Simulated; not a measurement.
KTlSO (model structure), space group R3m: electronic bands.

Level of theory: DFT, PBE, plane-wave PAW, default files, scalar-relativistic, ground state. Run with cutoff 420 eV, 7×7×7 k-mesh, Fermi-Dirac occupations, smearing width 0.05 eV, k spacing 0.3 Å⁻¹, paw, geometry relaxed.

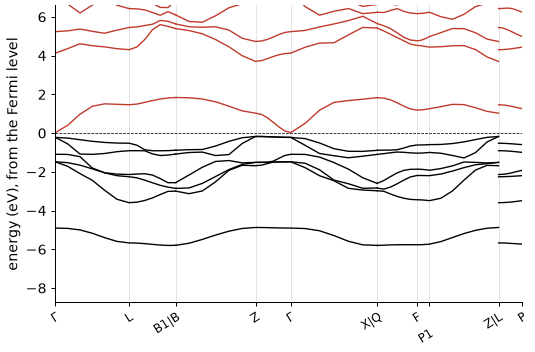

Electronic bands along the path; lines of filled and empty bands in two colours.

**Question.** Describe the result.

The 34 valence electrons fill 17 bands exactly, which allows a gap. The path shows an indirect gap of 0.20 eV (valence top at Z, conduction bottom at Γ). The least direct gap is 0.24 eV.

The run (SCF and bands, PBE, KTlSO, 4 atoms, k-mesh 7×7×7, cutoff 420 eV) took 3.3 s on 4 threads of AMD EPYC 7B13 (Zen 3), shared host.

[Hosts, paths, dates, database ids (printed as entryN), source tags and the programs' standing remarks are cut or masked in the printed files.]
